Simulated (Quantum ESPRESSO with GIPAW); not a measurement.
# Reading a static ¹⁵N powder pattern: P₃N₅

P₃N₅ in the monoclinic space group C2/c. The magnetic shielding tensors come from a GIPAW calculation (PBEsol, Quantum ESPRESSO), after the atoms had been relaxed in the given cell. The plot shows what one of the N sites, N(1), would give in a powder that doesn't spin, from the shielding tensor alone; couplings to other nuclei are left out, and 1.7 ppm of broadening is added. No reference line is used, so all values count from the isotropic shift.

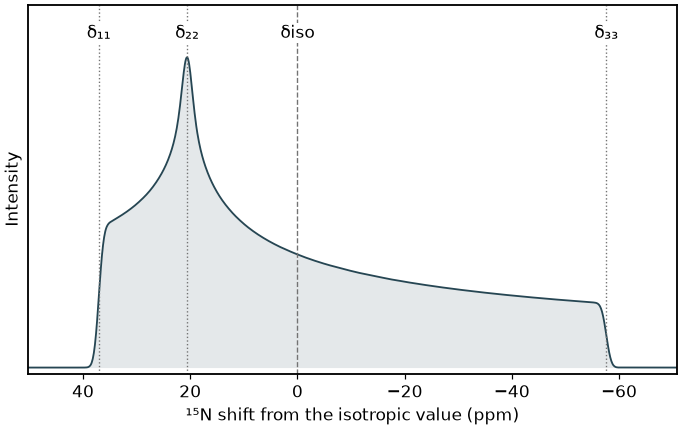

**At which shifts do the tensor's principal values lie?** 37.1, 20.6 and −57.6 ppm: the two ends and the peak between them.

**Where would the line stand under fast magic-angle spinning?** At zero, their mean.

**How large is the span?** 94.7 ppm.

N(1) has two P at 1.55 Å. Whether P₃N₅ takes this structure at room conditions isn't tested here.

Wall times in the study that this comes from, which may hold more runs than are used here (PBEsol, P3N5, 16 atoms, k-mesh 4×4×3, cutoff 55 Ry), all on 4 MPI ranks of Arm Neoverse V1, shared host:

| program | run | wall time |
| --- | --- | --- |
| Quantum ESPRESSO's pw.x | SCF | 2 min |
| Quantum ESPRESSO's gipaw.x | NMR shieldings | 21 min |

Each time is that of one step. Some steps read the files of earlier runs, which need not all be listed here.

[This study's Quantum ESPRESSO runs used a patched development version (8.0dev).]
